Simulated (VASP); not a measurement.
# Which axis? Three views of LaCoPO

LaCoPO (space group P4/nmm, No. 129); a = 3.850 Å and c = 8.315 Å. Cell and atoms were relaxed with LDA in VASP.

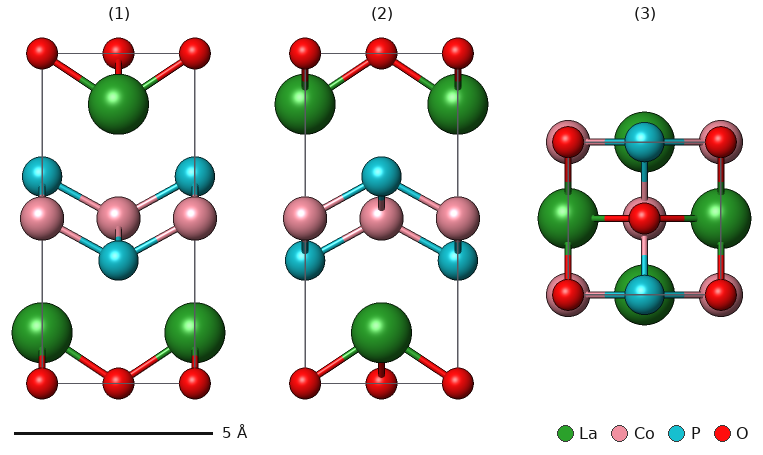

## Questions

1. Which panel looks down c?

## Answers

1. Panel (3). Down c the outline of a tetragonal cell is a square, 3.85 Å on a side. The other two show rectangles of 3.85 by 8.32 Å.

Atoms that lie behind one another merge in such a view: the 23 balls drawn show at 15 places down a, 15 places down b and 9 places down c.

The run (VASP, cell relaxation, LDA, spin-polarised, LaCoPO, 8 atoms, k-mesh 8×8×4, cutoff 520 eV) took 2.1 min on 8 MPI ranks of AMD EPYC 9R45 (Zen 5), shared host.
